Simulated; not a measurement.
# Molecular dynamics of CH9SbSi2

The run: molecular dynamics of CH9SbSi2, SMILES [SiH3]C[SiH2][SbH2]. Method and program: RKS PBE-d4/def2-SVP.

The geometry comes from this level: PBE0-D4/def2-TZVP. Figures and captions count atoms from 1; the log counts them from 0 in places.

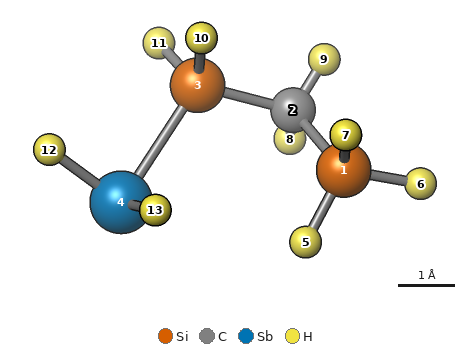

The input geometry (ball-and-stick view, seen at a tilt; atoms are numbered from 1 in the order of the input). Sticks mark near contacts. Bond lengths as drawn: C–H 1.10 Å, C–Si 1.87 to 1.88 Å, H–Sb 1.71 Å, H–Si 1.49 Å and Sb–Si 2.58 Å.

**Key numbers**

- outcome: finished
- mean temperature over the second half: 751 K
- trajectory: 20 steps, 20 fs
- ensemble: nve
- temperature in the input: 1500 K
- time step: 1 fs
- potential energy (last step): −23459.3600 eV
- mean-field energy (last step): −23458.9904 eV
- dispersion energy (last step): −0.3695 eV
- SCF solution under orbital rotations (last step): stable
- largest force (length of the vector) (last step): 5.716 eV/Å
- dipole moment (last step): 0.61 D
- hardware: 4 threads of Arm Neoverse V1, 23 GiB of memory available, shared host
- wall time: 35 s (CPU time 2.1 min)
- peak memory: 0.62 GiB

**Remarks**

So short a trajectory is not equilibrated.

**The input**
```yaml
crystal:
  periodic: [false, false, false]
  atoms:
    - {symbol: Si, position_ang: [-1.354701, 0.276899, 1.296839]}
    - {symbol: C, position_ang: [-0.152535, -1.058601, 0.773624]}
    - {symbol: Si, position_ang: [1.180150, -0.461880, -0.406228]}
    - {symbol: Sb, position_ang: [0.117405, 0.583563, -2.510809]}
    - {symbol: H, position_ang: [-2.113053, 0.759489, 0.109979]}
    - {symbol: H, position_ang: [-2.328364, -0.233008, 2.299286]}
    - {symbol: H, position_ang: [-0.624176, 1.430387, 1.886598]}
    - {symbol: H, position_ang: [-0.714927, -1.866753, 0.294125]}
    - {symbol: H, position_ang: [0.329304, -1.481030, 1.662002]}
    - {symbol: H, position_ang: [2.063386, 0.511096, 0.290999]}
    - {symbol: H, position_ang: [2.020081, -1.604546, -0.863508]}
    - {symbol: H, position_ang: [1.667658, 1.017183, -3.084604]}
    - {symbol: H, position_ang: [-0.069930, 2.092403, -1.733503]}
basis:
  gaussian: {orbitals: def2-SVP}
hamiltonian: {xc: {name: PBE}, dispersion: d4}
md: {timestep: 1 fs, n_steps: 20, ensemble: nve, temperature: 1500, initial_velocities: maxwell_boltzmann, seed: 151}
```

Launched with:
```bash
dft run in.yaml --threads 4 --pin off --events-out ev --progress --plain --max-ram 10444MiB
```

**The program's output**
```
Functional definition: PBE
  name "PBE"
  cite "Perdew, Burke & Ernzerhof, Phys. Rev. Lett. 77, 3865 (1996) doi:10.1103/PhysRevLett.77.3865"
  parent pbe
  parameter kappa = 0.804
  parameter beta = 0.06672455060314922
  exchange = pbe_x(kappa = kappa, mu = beta*pi^2/3)
  correlation = pbe_c(beta = beta)
1388 factors; their error is unknown
mean field evaluation 1: about -23452.9747 eV, gradient 5.3e1 eV
mean field evaluation 2: about -23439.8411 eV, gradient 8.0e1 eV
mean field evaluation 4: about -23460.2583 eV, gradient 4.0e0 eV
mean field evaluation 8: about -23460.3235 eV, gradient 2.7e-1 eV
mean field evaluation 16: about -23460.2472 eV, gradient 2.7e-4 eV
mean field -23460.24722065 eV, -862.1481834321 hartree, gradient 1.4e-5 eV, S^2 0.000000; 0 other end points of the search recorded, 0 dependent functions left out
the calculation of the forces begins
reference -23460.24726385 eV, -862.1481850196 hartree; 33, 33 occupied and 88, 88 virtual orbitals, 1388 factors
md step     0: t =     0.00 fs  T =  1500.0 K  F+E_penalty+E_count = -23460.61250206 eV  E_kin = 2.132790 eV  conserved = -23458.47971208 eV  (29 SCF iters)
these checks for a lower state are left out or cut short: starts, cluster_reference, orbital_swaps, neighbouring_geometries, increment
1388 factors; their error is unknown
mean field -23460.02846207 eV, -862.1401442027 hartree, gradient 2.1e-5 eV, S^2 0.000000; 0 other end points of the search recorded, 0 dependent functions left out
[... from here on the field's lines of each further geometry are left out, up to the last ...]
md step     1: t =     1.00 fs  T =  1357.2 K  F+E_penalty+E_count = -23460.39410485 eV  E_kin = 1.929801 eV  conserved = -23458.46430338 eV  (27 SCF iters, 5 dispersion substeps)
md step     2: t =     2.00 fs  T =  1071.1 K  F+E_penalty+E_count = -23459.96126169 eV  E_kin = 1.523013 eV  conserved = -23458.43824856 eV  (29 SCF iters, 5 dispersion substeps)
md step     3: t =     3.00 fs  T =   865.8 K  F+E_penalty+E_count = -23459.67185968 eV  E_kin = 1.231070 eV  conserved = -23458.44078959 eV  (29 SCF iters, 5 dispersion substeps)
md step     4: t =     4.00 fs  T =   754.5 K  F+E_penalty+E_count = -23459.52059067 eV  E_kin = 1.072838 eV  conserved = -23458.44775230 eV  (29 SCF iters, 5 dispersion substeps)
md step     5: t =     5.00 fs  T =   669.0 K  F+E_penalty+E_count = -23459.39660353 eV  E_kin = 0.951205 eV  conserved = -23458.44539824 eV  (30 SCF iters, 5 dispersion substeps)
md step     6: t =     6.00 fs  T =   606.6 K  F+E_penalty+E_count = -23459.30668731 eV  E_kin = 0.862468 eV  conserved = -23458.44421967 eV  (30 SCF iters, 5 dispersion substeps)
md step     7: t =     7.00 fs  T =   574.6 K  F+E_penalty+E_count = -23459.26281374 eV  E_kin = 0.817045 eV  conserved = -23458.44576886 eV  (30 SCF iters, 5 dispersion substeps)
md step     8: t =     8.00 fs  T =   568.6 K  F+E_penalty+E_count = -23459.25250631 eV  E_kin = 0.808407 eV  conserved = -23458.44409952 eV  (31 SCF iters, 5 dispersion substeps)
md step     9: t =     9.00 fs  T =   609.8 K  F+E_penalty+E_count = -23459.30865180 eV  E_kin = 0.867012 eV  conserved = -23458.44163961 eV  (30 SCF iters, 5 dispersion substeps)
md step    10: t =    10.00 fs  T =   705.0 K  F+E_penalty+E_count = -23459.45586423 eV  E_kin = 1.002431 eV  conserved = -23458.45343305 eV  (29 SCF iters, 5 dispersion substeps)
md step    11: t =    11.00 fs  T =   749.1 K  F+E_penalty+E_count = -23459.53257519 eV  E_kin = 1.065178 eV  conserved = -23458.46739725 eV  (28 SCF iters, 5 dispersion substeps)
md step    12: t =    12.00 fs  T =   639.2 K  F+E_penalty+E_count = -23459.36633281 eV  E_kin = 0.908856 eV  conserved = -23458.45747727 eV  (28 SCF iters, 5 dispersion substeps)
md step    13: t =    13.00 fs  T =   490.4 K  F+E_penalty+E_count = -23459.12704753 eV  E_kin = 0.697312 eV  conserved = -23458.42973583 eV  (29 SCF iters, 5 dispersion substeps)
md step    14: t =    14.00 fs  T =   540.7 K  F+E_penalty+E_count = -23459.19999575 eV  E_kin = 0.768802 eV  conserved = -23458.43119358 eV  (30 SCF iters, 5 dispersion substeps)
md step    15: t =    15.00 fs  T =   780.9 K  F+E_penalty+E_count = -23459.56759167 eV  E_kin = 1.110361 eV  conserved = -23458.45723041 eV  (30 SCF iters, 5 dispersion substeps)
md step    16: t =    16.00 fs  T =   981.1 K  F+E_penalty+E_count = -23459.86014070 eV  E_kin = 1.394916 eV  conserved = -23458.46522476 eV  (30 SCF iters, 5 dispersion substeps)
md step    17: t =    17.00 fs  T =  1022.5 K  F+E_penalty+E_count = -23459.91418290 eV  E_kin = 1.453860 eV  conserved = -23458.46032262 eV  (29 SCF iters, 5 dispersion substeps)
md step    18: t =    18.00 fs  T =   929.0 K  F+E_penalty+E_count = -23459.77565533 eV  E_kin = 1.320946 eV  conserved = -23458.45470910 eV  (29 SCF iters, 5 dispersion substeps)
md step    19: t =    19.00 fs  T =   769.0 K  F+E_penalty+E_count = -23459.53888276 eV  E_kin = 1.093446 eV  conserved = -23458.44543717 eV  (31 SCF iters, 5 dispersion substeps)
the calculation of the forces begins
reference -23458.99041124 eV, -862.1019965382 hartree; 33, 33 occupied and 88, 88 virtual orbitals, 1388 factors
1388 factors; their error is unknown
mean field evaluation 192: about -23459.0707 eV, gradient 2.7e-2 eV
mean field -23458.99036795 eV, -862.1019949474 hartree, gradient 2.5e-5 eV, S^2 0.000000; 1 other end points of the search recorded, 0 dependent functions left out
the calculation of the forces begins
reference -23458.99041124 eV, -862.1019965382 hartree; 33, 33 occupied and 88, 88 virtual orbitals, 1388 factors
md step    20: t =    20.00 fs  T =   651.0 K  F+E_penalty+E_count = -23459.35991390 eV  E_kin = 0.925700 eV  conserved = -23458.43421440 eV  (29 SCF iters, 5 dispersion substeps)
```

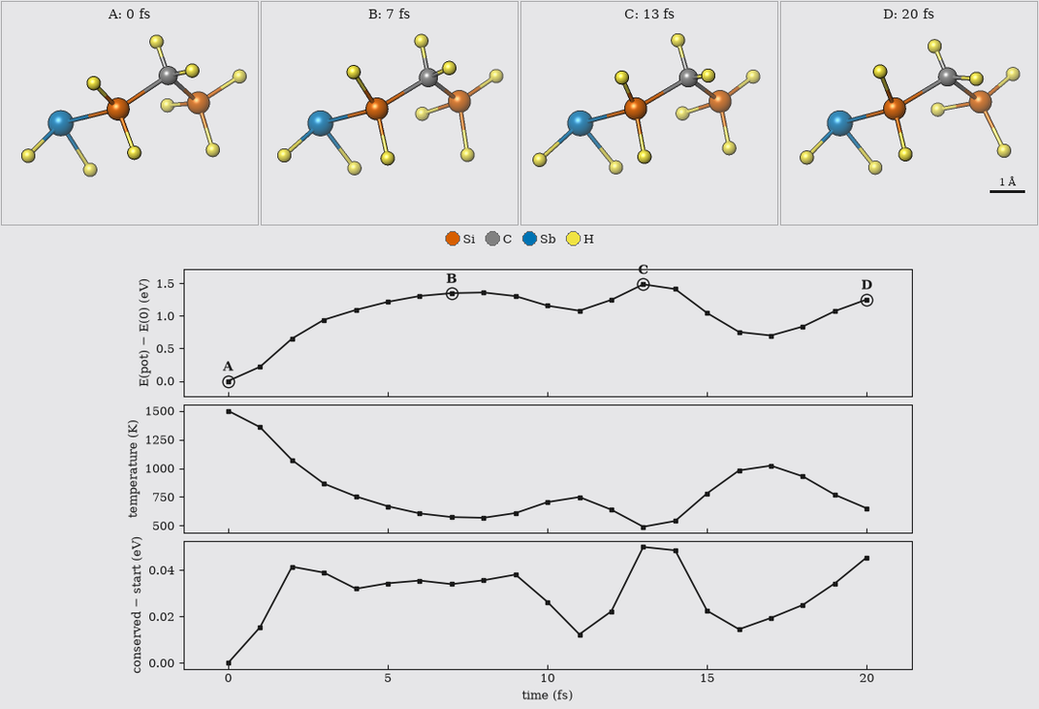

Frames of the molecular dynamics (ball-and-stick, seen at a tilt) above the curves, on which the letters mark them. The trajectory kept here has 21 frames over 20 fs. The temperature starts at 1500 K, ranges from 490 to 1500 K and averages 751 K over the second half. The potential energy ends 1.253 eV above its first value. The conserved quantity stays within 0.05 eV. After an unweighted best fit of the last frame on the first, the root-mean-square displacement is 0.27 Å, and H6 has moved furthest (0.45 Å).

```
Total energy: -23459.35995719 eV, -862.1155771013 hartree
Atom 0 at    -1.440932     0.279201     1.355985 Å, force     1.333251     1.622158    -1.329504 eV/Å
Atom 1 at    -0.119246    -1.023801     0.785083 Å, force     2.467399     3.124779     4.101579 eV/Å
Atom 2 at     1.253494    -0.492215    -0.472402 Å, force     0.955743    -1.747796     0.766766 eV/Å
Atom 3 at     0.116066     0.585544    -2.511889 Å, force    -1.621675    -0.763614     0.139559 eV/Å
Atom 4 at    -1.852156     0.797762    -0.084380 Å, force    -0.039000     0.062504     1.085732 eV/Å
Atom 5 at    -2.722670    -0.121640     2.007768 Å, force     0.046804    -0.347318     0.256340 eV/Å
Atom 6 at    -0.709866     1.471196     2.227421 Å, force    -0.849060    -1.247858    -0.915725 eV/Å
Atom 7 at    -0.651479    -1.743141     0.272711 Å, force    -1.368449    -2.817547    -0.942776 eV/Å
Atom 8 at     0.465936    -1.279978     1.840381 Å, force    -1.321639    -0.289986    -2.545680 eV/Å
Atom 9 at     2.263994     0.501307     0.095452 Å, force    -0.213690    -0.259358     0.027840 eV/Å
Atom 10 at     2.064189    -2.000356    -0.618849 Å, force    -0.864865     1.909988    -0.177692 eV/Å
Atom 11 at     1.503607     1.146009    -3.158717 Å, force     1.507922     0.481127    -0.597979 eV/Å
Atom 12 at    -0.007471     1.981107    -1.530715 Å, force    -0.032742     0.272921     0.131540 eV/Å
Dipole moment:    -0.042054    -0.100481     0.063408 e Å
```

**Trajectory as extended XYZ (Å, eV, eV/Å), 8 of the 21 frames kept, from step=0 to step=20**
```
13
Properties=species:S:1:pos:R:3:forces:R:3 step=0 time_fs=0.0 energy=-23460.61250 temperature=1500.0
Si   -1.3547    0.2769    1.2968   -0.0572   0.0291   0.0428
C    -0.1525   -1.0586    0.7736    0.0077   0.2181  -0.0844
Si    1.1802   -0.4619   -0.4062    0.0488   0.0655  -0.1108
Sb    0.1174    0.5836   -2.5108   -0.4306  -0.3233  -0.2969
H    -2.1131    0.7595    0.1100   -0.1708   0.1099  -0.2485
H    -2.3284   -0.2330    2.2993   -0.2185  -0.1081   0.2210
H    -0.6242    1.4304    1.8866    0.1530   0.2570   0.1275
H    -0.7149   -1.8668    0.2941   -0.2732  -0.4017  -0.2276
H     0.3293   -1.4810    1.6620    0.2381  -0.2124   0.4333
H     2.0634    0.5111    0.2910    0.2050   0.2101   0.1644
H     2.0201   -1.6045   -0.8635    0.1852  -0.2509  -0.0976
H     1.6677    1.0172   -3.0846    0.3185   0.1020  -0.0913
H    -0.0699    2.0924   -1.7335   -0.0061   0.3047   0.1682
13
Properties=species:S:1:pos:R:3:forces:R:3 step=3 time_fs=3.0 energy=-23459.67186 temperature=865.8
Si   -1.3590    0.2534    1.3131   -0.3051   3.0856  -0.9761
C    -0.1714   -1.0064    0.7819   -1.4192  -2.1191  -3.0232
Si    1.1941   -0.4640   -0.4124    0.5917  -1.4924  -0.9896
Sb    0.1187    0.5844   -2.5103   -2.2054  -0.8968   0.3434
H    -2.0342    0.8711    0.0308    0.2598  -0.5702   0.6836
H    -2.4577   -0.1600    2.1911   -0.3230  -0.2807   0.5750
H    -0.6045    1.5730    1.8115   -0.5284  -1.1814  -0.0167
H    -0.7337   -1.9924    0.3624    0.7617   2.1000   0.2060
H     0.3224   -1.5092    1.5324    1.6810  -1.0853   2.8792
H     2.0403    0.6158    0.1854    0.2657  -0.1691   0.2660
H     2.0482   -1.8392   -0.8962   -0.8580   1.7103   0.6761
H     1.5525    0.9921   -3.1055    1.9790   0.6490  -0.7235
H    -0.1102    2.0682   -1.6868    0.1003   0.2501   0.0996
13
Properties=species:S:1:pos:R:3:forces:R:3 step=6 time_fs=6.0 energy=-23459.30669 temperature=606.6
Si   -1.3645    0.2389    1.3266   -1.4603   4.2517  -0.7090
C    -0.1968   -0.9708    0.7728    2.6927  -4.8260   1.0325
Si    1.2098   -0.4704   -0.4214    0.4494  -1.2383  -0.8098
Sb    0.1187    0.5846   -2.5097   -1.3082  -0.3986  -0.0415
H    -1.9368    0.9364    0.0048    0.1196  -0.8430   0.7860
H    -2.6078   -0.1089    2.1265    0.4954  -0.1362   0.1219
H    -0.6259    1.6217    1.7378   -0.5488  -1.4341   0.2901
H    -0.6963   -1.9570    0.4425    0.1117   1.2642  -0.4726
H     0.4249   -1.5965    1.6020   -0.9755   1.7176  -0.8220
H     2.0384    0.7048    0.1019    0.0811  -0.7087   0.2342
H     2.0091   -1.9370   -0.8752   -0.7798   2.0017   0.7100
H     1.5862    1.0167   -3.1798    0.8837   0.3831  -0.2151
H    -0.1416    2.0641   -1.6324    0.2389  -0.0333  -0.1047
13
Properties=species:S:1:pos:R:3:forces:R:3 step=9 time_fs=9.0 energy=-23459.30865 temperature=609.8
Si   -1.3744    0.2371    1.3380   -1.9780   3.1818  -0.4702
C    -0.2037   -0.9657    0.7699    4.8634  -1.1120   2.5876
Si    1.2268   -0.4805   -0.4328   -0.3221  -0.2977  -0.3013
Sb    0.1177    0.5846   -2.5091    0.1648   0.2331  -0.7220
H    -1.8313    0.9324    0.0413   -0.3650  -0.5785   0.0683
H    -2.7174   -0.0703    2.0744    1.0541  -0.0953  -0.1125
H    -0.6912    1.5544    1.6906    0.0023  -0.4632   0.8529
H    -0.6606   -1.8402    0.4757   -1.6904  -2.5135  -1.7366
H     0.4603   -1.5561    1.6240   -1.2473   1.6555  -1.1145
H     2.0446    0.7350    0.0390    0.0474  -0.8941   0.2700
H     1.9055   -1.8675   -0.7950   -0.1290   1.1938   0.3449
H     1.6945    1.0732   -3.2714   -0.7067  -0.1061   0.5691
H    -0.1529    2.0579   -1.5865    0.3065  -0.2038  -0.2356
13
Properties=species:S:1:pos:R:3:forces:R:3 step=11 time_fs=11.0 energy=-23459.53258 temperature=749.1
Si   -1.3843    0.2416    1.3447   -1.9064   1.3282  -0.5971
C    -0.1902   -0.9695    0.7772    2.4945  -1.2417   0.8222
Si    1.2377   -0.4878   -0.4411   -1.6412   1.6419   0.2261
Sb    0.1171    0.5846   -2.5089    0.6004   0.3662  -0.9375
H    -1.7756    0.9006    0.0731   -0.7219  -0.1324  -0.7074
H    -2.7431   -0.0494    2.0355    0.9411  -0.1711  -0.0058
H    -0.7376    1.4821    1.6969    0.6656   0.8353   1.3184
H    -0.7015   -1.8499    0.4257   -0.5967  -0.8486  -0.9296
H     0.4263   -1.4499    1.5875   -0.2402   0.3517   0.1723
H     2.0512    0.7135    0.0098    0.1992  -0.6611   0.3640
H     1.8275   -1.7615   -0.7234    1.0488  -1.0137  -0.2827
H     1.7414    1.1085   -3.3095   -1.1403  -0.2709   0.7883
H    -0.1461    2.0450   -1.5665    0.2969  -0.1836  -0.2313
13
Properties=species:S:1:pos:R:3:forces:R:3 step=14 time_fs=14.0 energy=-23459.20000 temperature=540.7
Si   -1.4036    0.2512    1.3529   -0.5023   0.3247  -1.3130
C    -0.1600   -0.9820    0.7884   -2.2861  -0.9637  -3.3730
Si    1.2491   -0.4937   -0.4527   -2.9131   3.0302   0.4774
Sb    0.1164    0.5849   -2.5093    0.6923   0.2017  -1.0385
H    -1.7451    0.8477    0.0657   -0.8144   0.2987  -1.0045
H    -2.7218   -0.0325    1.9806    0.0365  -0.4264   0.4570
H    -0.7568    1.4394    1.8024    0.7556   1.1333   1.3094
H    -0.7839   -1.8988    0.3035    1.4743   1.5968   0.9651
H     0.3895   -1.2938    1.5879    1.8592  -1.7797   3.0116
H     2.0787    0.6399   -0.0060    0.5676   0.0256   0.5605
H     1.8004   -1.7071   -0.6424    2.0479  -3.1394  -0.7374
H     1.7302    1.1415   -3.3102   -1.1384  -0.3325   0.7777
H    -0.1152    2.0142   -1.5518    0.2209   0.0307  -0.0924
13
Properties=species:S:1:pos:R:3:forces:R:3 step=17 time_fs=17.0 energy=-23459.91418 temperature=1022.5
Si   -1.4243    0.2626    1.3572    1.5172   1.8440  -1.8648
C    -0.1408   -1.0023    0.7824    0.3553  -0.4896   1.3978
Si    1.2526   -0.4919   -0.4630   -0.7712  -0.9935   0.2229
Sb    0.1163    0.5853   -2.5103    0.0054  -0.2308  -0.7687
H    -1.7811    0.8162   -0.0170   -0.3994   0.1418   0.2136
H    -2.6970   -0.0520    1.9644   -0.7206  -0.6207   0.7610
H    -0.7201    1.4789    2.0114   -0.3692  -0.6585   0.0512
H    -0.7551   -1.8318    0.2525    1.0790   0.4905   1.0301
H     0.4626   -1.2603    1.7714   -1.0580  -0.5224  -1.7018
H     2.1523    0.5649    0.0247    0.4971   0.1849   0.4988
H     1.9249   -1.8723   -0.6179    0.0612   0.6941  -0.2602
H     1.6259    1.1475   -3.2467   -0.2969  -0.1224   0.3263
H    -0.0656    1.9864   -1.5448    0.1000   0.2825   0.0939
13
Properties=species:S:1:pos:R:3:forces:R:3 step=20 time_fs=20.0 energy=-23459.35991 temperature=651.0
Si   -1.4409    0.2792    1.3560    1.3333   1.6222  -1.3295
C    -0.1192   -1.0238    0.7851    2.4674   3.1248   4.1016
Si    1.2535   -0.4922   -0.4724    0.9557  -1.7478   0.7668
Sb    0.1161    0.5855   -2.5119   -1.6217  -0.7636   0.1396
H    -1.8522    0.7978   -0.0844   -0.0390   0.0625   1.0857
H    -2.7227   -0.1216    2.0078    0.0468  -0.3473   0.2563
H    -0.7099    1.4712    2.2274   -0.8491  -1.2479  -0.9157
H    -0.6515   -1.7431    0.2727   -1.3684  -2.8175  -0.9428
H     0.4659   -1.2800    1.8404   -1.3216  -0.2900  -2.5457
H     2.2640    0.5013    0.0955   -0.2137  -0.2594   0.0278
H     2.0642   -2.0004   -0.6188   -0.8649   1.9100  -0.1777
H     1.5036    1.1460   -3.1587    1.5079   0.4811  -0.5980
H    -0.0075    1.9811   -1.5307   -0.0327   0.2729   0.1315
```
